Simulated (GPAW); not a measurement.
# X-ray absorption near the Li K edge of Li₂NH beside the emission into the same level

Li₂NH, trigonal, space group R3m (No. 160), a = 3.603 Å and c = 9.097 Å. The absorbing Li atom has four N at 2.07 to 2.29 Å, three H at 2.08 Å and three Li at 2.40 Å as nearest neighbours. The Li K edge was computed with LDA in GPAW, from dipole transitions into the empty bands. The core level stays filled, so the final states are those of the ground state. The lines are broadened by a Gaussian of 0.9 eV full width that widens to 3.5 eV at 25 eV.

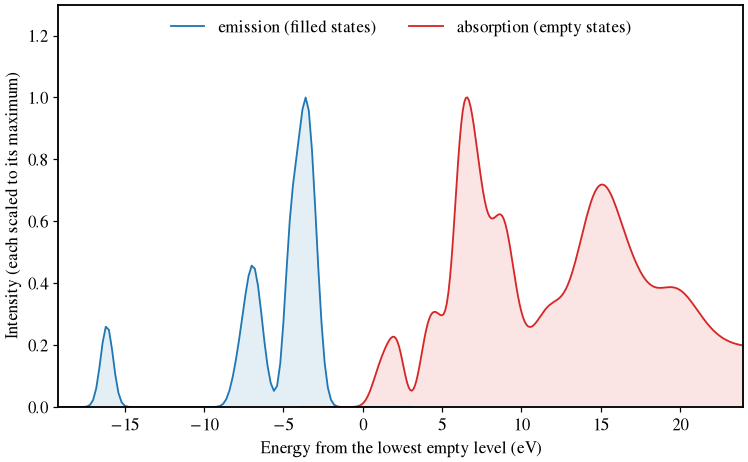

The emission is strongest 3.6 eV below the lowest empty level, the absorption 6.6 eV above it. Between them lies the band gap, 2.4 eV on the mesh used (too small, as usual with LDA). Both parts show the p character at the Li atom: emission that of the filled bands, absorption that of the empty ones. Such bands belong to the neighbours as well. Part of the fall towards the end of the range may be lost weight, since the method's partial waves grow incomplete there. The crystal has two inequivalent Li sites; this is the curve of one of them, while a measurement adds them all. The missing core hole would change the absorption, in the first few eV most of all. Whether Li₂NH takes this structure at room conditions isn't tested here.

Run times and hardware (GPAW, LDA, Li2HN, 4 atoms, k-mesh 8×8×8, cutoff 500 eV), all on 4 MPI ranks of Arm Neoverse V2, shared host:

| run | spectrum's k-mesh | empty bands | wall time |
| --- | --- | --- | --- |
| SCF | – | – | 5.7 s |
| core-level spectrum | 8×8×8 | 24 | 58 s |
